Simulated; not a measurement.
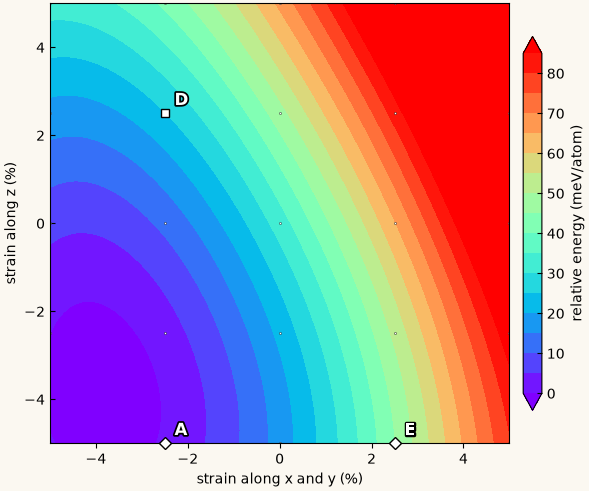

TlBr (Fm-3m, No. 225; 2 atoms in the cell). 
- The cell is strained homogeneously, by one strain along x and y and another along z, with fractional coordinates fixed (x, y and z along the cube axes).
- The first coordinate is: strain along x and y; the second: strain along z.
- Grid: 5 × 5 points.
- Energies are in meV/atom, from the lowest grid point.
- The reference cell is the one listed in the database, not relaxed at this level.
- These are results of an electronic-structure code, DFT LDA, scalar-relativistic, plane waves, PAW, not measurements. Settings: cutoff 420 eV, k-mesh 8×8×8, gaussian smearing 0.05 eV, no spin polarisation.

The picture shows filled contours, dots at the grid points, one colour for all values above the top of the scale, lettered points. Between grid points the surface is interpolated.

Rank the lettered points by energy, lowest first.

Answer. A (0.7 meV/atom), D (25 meV/atom), E (45 meV/atom).
